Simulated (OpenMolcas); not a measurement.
Tb³⁺: multiconfigurational calculation

Tb³⁺. Computed at this level: state-averaged SS-CASPT2, IPEA shift 0.3, closed shells 5s 5p correlated, active space 8 electrons in the shell 4f, basis ANO-R3, X2C scalar Hamiltonian, spin-orbit coupling by RASSI with atomic mean-field integrals (OpenMolcas).

Input:
```
&GATEWAY
Coord
1

Tb 0.0 0.0 0.0
Basis=ANO-R3
Group=XYZ
NoMove
AngMom=0.0 0.0 0.0
AMFI
&SEWARD
&RASSCF
FileOrb=start.orb
Symmetry=1
Spin=7
nActEl=8 0 0
Inactive=15 12
Ras2=0 7
CIRoot=7 7 1
SDav=7
CIMx=300
Iter=120 100
PrWF=0.3
OrbListing=Nothing
MaxOrb=0
Atom
>>> COPY $Project.JobIph JOB001
&RASSCF
FileOrb=start.orb
Symmetry=1
Spin=5
nActEl=8 0 0
Inactive=15 12
Ras2=0 7
CIRoot=132 132 1
SDav=140
CIMx=300
Iter=120 100
PrWF=0.3
OrbListing=Nothing
MaxOrb=0
Atom
CIOnly
>>> COPY $Project.JobIph JOB002
&RASSCF
FileOrb=start.orb
Symmetry=1
Spin=3
nActEl=8 0 0
Inactive=15 12
Ras2=0 7
CIRoot=132 132 1
SDav=588
CIMx=300
Iter=120 100
PrWF=0.3
OrbListing=Nothing
MaxOrb=0
Atom
CIOnly
>>> COPY $Project.JobIph JOB003
&RASSCF
FileOrb=start.orb
Symmetry=1
Spin=1
nActEl=8 0 0
Inactive=15 12
Ras2=0 7
CIRoot=132 132 1
SDav=490
CIMx=300
Iter=120 100
PrWF=0.3
OrbListing=Nothing
MaxOrb=0
Atom
CIOnly
>>> COPY $Project.JobIph JOB004
&RASSI
NrOfJobIphs=3 7 77 3
1 2 3 4 5 6 7
1 2 3 4 5 6 7 8 9 10 11 12 13 14 15 16 17 18 19 20 21 22 23 24 25 26 27
28 29 30 31 32 33 34 35 36 37 38 39 40 41 42 43 44 45 46 47 48 49 50 51
52 53 54 55 56 57 58 59 60 61 62 63 64 65 66 67 68 69 70 71 72 73 74 75
76 77
1 2 3
IphNames
JOB001
JOB002
JOB003
EJob
SpinOrbit
DIPRint=1.0
SOCoupling=1000.0
Subsets=2
MEES
Property=10
'ANGMOM' 1 'ANGMOM' 2 'ANGMOM' 3 'MLTPL  1' 1 'MLTPL  1' 2 'MLTPL  1' 3
'AMFI' 1 'AMFI' 2 'AMFI' 3 'MLTPL  2' 6
SOProperty=3
'ANGMOM' 1 'ANGMOM' 2 'ANGMOM' 3
>>> COPY JOB001 $Project.JobIph
&CASPT2
Multistate=7 1 2 3 4 5 6 7
NoMult
Frozen=14 9
IPEA=0.3
MaxIter=60
WThr=0.0 0.3 0.05
PrWF=0.5
NoMix
>>> COPY JOB002 $Project.JobIph
&CASPT2
Multistate=77 1 2 3 4 5 6 7 8 9 10 11 12 13 14 15 16 17 18 19 20 21 22
23 24 25 26 27 28 29 30 31 32 33 34 35 36 37 38 39 40 41 42 43 44 45 46
47 48 49 50 51 52 53 54 55 56 57 58 59 60 61 62 63 64 65 66 67 68 69 70
71 72 73 74 75 76 77
NoMult
Frozen=14 9
IPEA=0.3
MaxIter=60
WThr=0.0 0.3 0.05
PrWF=0.5
NoMix
>>> COPY JOB003 $Project.JobIph
&CASPT2
Multistate=3 1 2 3
NoMult
Frozen=14 9
IPEA=0.3
MaxIter=60
WThr=0.0 0.3 0.05
PrWF=0.5
NoMix
```

The file start.orb holds starting orbitals from an earlier step. A driver script formed the levels outside the program, from RASSI's spin-orbit matrix and the CASPT2 energies (for multi-state variants, the effective Hamiltonian), averaged over the components of each term or state. The log and the time are those of the CASPT2 step.

Run as:
```bash
OMP_NUM_THREADS=1 MOLCAS_MEM=2252 MOLCAS_PROJECT=a pymolcas a.inp > a.log  # once for each step of the input, in one work folder
```

The program's output (extracts):
```
--- CASPT2 ---
Orbital specifications:
      -----------------------

      Symmetry species                           1   2
                                                ag  au
      Frozen orbitals                           14   9
      Inactive orbitals                          1   3
      Active orbitals                            0   7
      Secondary orbitals                        46  62
      Deleted orbitals                           0   0
      Number of basis functions                 61  81
Type of calculation                        SS-CASPT2
      Fock operator                              state-specific
      IPEA shift                                 0.30
      Real shift                                 0.00
      Imaginary shift                            0.00
      The input orbitals will be transformed to quasi-canonical
Reference energy:      -11703.0005424755
      E2 (Non-variational):      -0.6861314232
      E2 (Variational):          -0.6861314212
      Total energy:          -11703.6866738967
      Residual norm:              0.0000001436
      Reference weight:           0.90321
      Contributions to the CASPT2 correlation energy
      Active & Virtual Only:         -0.2318322352
      One Inactive Excited:          -0.2679583581
      Two Inactive Excited:          -0.1863408299
Reference energy:      -11703.0005424755
      E2 (Non-variational):      -0.6862108950
      E2 (Variational):          -0.6862108933
      Total energy:          -11703.6867533688
      Residual norm:              0.0000001549
      Reference weight:           0.90314
      Contributions to the CASPT2 correlation energy
      Active & Virtual Only:         -0.2318883354
      One Inactive Excited:          -0.2679890585
      Two Inactive Excited:          -0.1863335011
::    CASPT2 Root  1     Total energy: -11703.68667390
::    CASPT2 Root  2     Total energy: -11703.68675337
::    CASPT2 Root  3     Total energy: -11703.68671495
::    CASPT2 Root  4     Total energy: -11703.68681965
::    CASPT2 Root  5     Total energy: -11703.68681611
::    CASPT2 Root  6     Total energy: -11703.68669376
::    CASPT2 Root  7     Total energy: -11703.68678824
--- CASPT2 ---
Orbital specifications:
      -----------------------

      Symmetry species                           1   2
                                                ag  au
      Frozen orbitals                           14   9
      Inactive orbitals                          1   3
      Active orbitals                            0   7
      Secondary orbitals                        46  62
      Deleted orbitals                           0   0
      Number of basis functions                 61  81
Type of calculation                        SS-CASPT2
      Fock operator                              state-specific
      IPEA shift                                 0.30
      Real shift                                 0.00
      Imaginary shift                            0.00
      The input orbitals will be transformed to quasi-canonical
Reference energy:      -11702.8836656635
      E2 (Non-variational):      -0.6952468286
      E2 (Variational):          -0.6952468264
      Total energy:          -11703.5789124900
      Residual norm:              0.0000001251
      Reference weight:           0.90257
      Contributions to the CASPT2 correlation energy
      Active & Virtual Only:         -0.2420625152
      One Inactive Excited:          -0.2659579889
      Two Inactive Excited:          -0.1872263245
Reference energy:      -11702.8836656635
      E2 (Non-variational):      -0.6950106259
      E2 (Variational):          -0.6950106236
      Total energy:          -11703.5786762871
      Residual norm:              0.0000001210
      Reference weight:           0.90264
      Contributions to the CASPT2 correlation energy
      Active & Virtual Only:         -0.2419685160
      One Inactive Excited:          -0.2658256220
      Two Inactive Excited:          -0.1872164880
::    CASPT2 Root  1     Total energy: -11703.57891249
::    CASPT2 Root  2     Total energy: -11703.57867629
::    CASPT2 Root  3     Total energy: -11703.57883993
::    CASPT2 Root  4     Total energy: -11703.57886020
::    CASPT2 Root  5     Total energy: -11703.57895076
::    CASPT2 Root  6     Total energy: -11703.55200847
::    CASPT2 Root  7     Total energy: -11703.55160155
::    CASPT2 Root  8     Total energy: -11703.55168995
::    CASPT2 Root  9     Total energy: -11703.55166896
::    CASPT2 Root 10     Total energy: -11703.55204827
::    CASPT2 Root 11     Total energy: -11703.55171895
::    CASPT2 Root 12     Total energy: -11703.55170502
::    CASPT2 Root 13     Total energy: -11703.55175341
::    CASPT2 Root 14     Total energy: -11703.55159696
::    CASPT2 Root 15     Total energy: -11703.55159846
::    CASPT2 Root 16     Total energy: -11703.55173942
::    CASPT2 Root 17     Total energy: -11703.55191726
::    CASPT2 Root 18     Total energy: -11703.55157690
::    CASPT2 Root 19     Total energy: -11703.55164867
::    CASPT2 Root 20     Total energy: -11703.55177299
::    CASPT2 Root 21     Total energy: -11703.55207357
::    CASPT2 Root 22     Total energy: -11703.55186126
::    CASPT2 Root 23     Total energy: -11703.55659882
::    CASPT2 Root 24     Total energy: -11703.55653781
::    CASPT2 Root 25     Total energy: -11703.55654502
::    CASPT2 Root 26     Total energy: -11703.55659743
::    CASPT2 Root 27     Total energy: -11703.55651303
::    CASPT2 Root 28     Total energy: -11703.55652511
::    CASPT2 Root 29     Total energy: -11703.55659112
::    CASPT2 Root 30     Total energy: -11703.55656652
--- CASPT2 ---
Orbital specifications:
      -----------------------

      Symmetry species                           1   2
                                                ag  au
      Frozen orbitals                           14   9
      Inactive orbitals                          1   3
      Active orbitals                            0   7
      Secondary orbitals                        46  62
      Deleted orbitals                           0   0
      Number of basis functions                 61  81
Type of calculation                        SS-CASPT2
      Fock operator                              state-specific
      IPEA shift                                 0.30
      Real shift                                 0.00
      Imaginary shift                            0.00
      The input orbitals will be transformed to quasi-canonical
Reference energy:      -11702.7849506829
      E2 (Non-variational):      -0.7047360345
      E2 (Variational):          -0.7047360323
      Total energy:          -11703.4896867153
      Residual norm:              0.0000001111
      Reference weight:           0.90210
      Contributions to the CASPT2 correlation energy
      Active & Virtual Only:         -0.2519230996
      One Inactive Excited:          -0.2644999274
      Two Inactive Excited:          -0.1883130075
Reference energy:      -11702.7849506829
      E2 (Non-variational):      -0.7047360284
      E2 (Variational):          -0.7047360262
      Total energy:          -11703.4896867091
      Residual norm:              0.0000001111
      Reference weight:           0.90210
      Contributions to the CASPT2 correlation energy
      Active & Virtual Only:         -0.2519231046
      One Inactive Excited:          -0.2644999164
      Two Inactive Excited:          -0.1883130075
::    CASPT2 Root  1     Total energy: -11703.48968672
::    CASPT2 Root  2     Total energy: -11703.48968671
::    CASPT2 Root  3     Total energy: -11703.48968674
```

Spin-orbit levels, grouped by J and assigned:

```
Configuration  Level  E (cm⁻¹)  LS purity (%)  Landé g
          4f⁸    ⁷F₆         0             97    1.496
          4f⁸    ⁷F₅     1,979             97    1.496
          4f⁸    ⁷F₄     3,320             96    1.496
          4f⁸    ⁷F₃     4,402             96    1.497
          4f⁸    ⁷F₂     5,224             95    1.497
          4f⁸    ⁷F₁     5,788             95    1.497
          4f⁸    ⁷F₀     6,076             96        –
          4f⁸    ⁵D₄    22,350             97    1.500
          4f⁸    ⁵D₃    27,910             95    1.496
          4f⁸    ⁵D₂    30,160             81    1.494
          4f⁸    ⁵G₅    31,280             78    1.236
          4f⁸    ⁵G₆    31,400             76    1.312
          4f⁸   ⁵L₁₀    31,590            100    1.200
          4f⁸    ⁵G₄    31,730             84    1.114
          4f⁸    ⁵L₉    32,400             98    1.136
          4f⁸    ⁵D₁    32,430             83    1.493
          4f⁸    ⁵G₃    32,440             91    0.884
          4f⁸    ⁵G₂    33,210            100    0.335
          4f⁸    ⁵L₈    33,310             97    1.046
          4f⁸    ⁵D₀    33,590             84        –
          4f⁸    ⁵L₇    34,250             96    0.917
          4f⁸    ⁵L₆    35,190             98    0.718
          4f⁸    ⁵H₇    35,570             86    1.269
          4f⁸    ⁵H₆    37,210             62    1.212
          4f⁸    ⁵H₅    38,010             63    1.098
          4f⁸    ⁵H₄    38,650             74    0.903
```

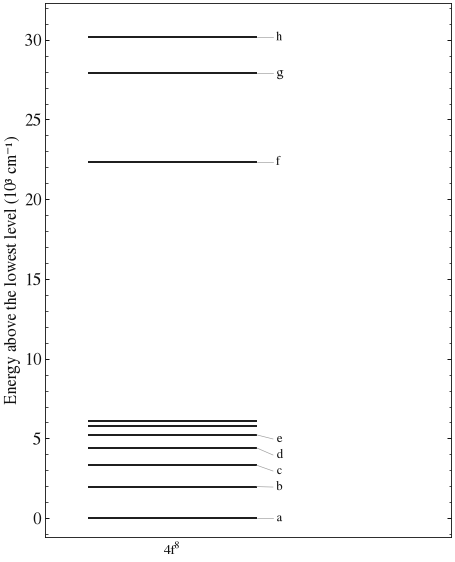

Figure 1. The lowest computed levels of Tb³⁺ (terbium, Z = 65), 8 of them lettered. a: 4f⁸ ⁷F₆ at 0; b: 4f⁸ ⁷F₅ at 1,980 cm⁻¹; c: 4f⁸ ⁷F₄ at 3,320 cm⁻¹; d: 4f⁸ ⁷F₃ at 4,400 cm⁻¹; e: 4f⁸ ⁷F₂ at 5,220 cm⁻¹; f: 4f⁸ ⁵D₄ at 22,400 cm⁻¹; g: 4f⁸ ⁵D₃ at 27,900 cm⁻¹; h: 4f⁸ ⁵D₂ at 30,200 cm⁻¹.

Results in brief:

| quantity | value |
| --- | --- |
| outcome | converged; degenerate states are split by up to 217 cm⁻¹ |
| lowest level | 4f⁸ ⁷F₆ |
| first excited level | 4f⁸ ⁷F₅, 1,979 cm⁻¹ (measured: 2,052) |
| energy of the lowest spin-free term | −11703.68675 hartree |
| energy of the lowest spin-orbit level | −11703.70385 hartree |
| CASPT2 correlation energy | −0.6862 hartree |
| largest spread among components of a term | 216.8 cm⁻¹ |
| lowest reference weight | 0.901 |
| hardware | 1 thread of Arm Neoverse V2, 256 GiB of memory available, shared host |
| wall time | 2.2 min |

Remarks:

The components of ⁵K, which symmetry makes degenerate, are split by 217 cm⁻¹ in CASPT2, and those of 4 more by over 50 cm⁻¹. This is an artefact; the levels of such states rest on averages and are uncertain by about as much. To bear in mind: only configurations of the active space are included; spin-free states above about 49,000 cm⁻¹ are left out of the spin-orbit step.
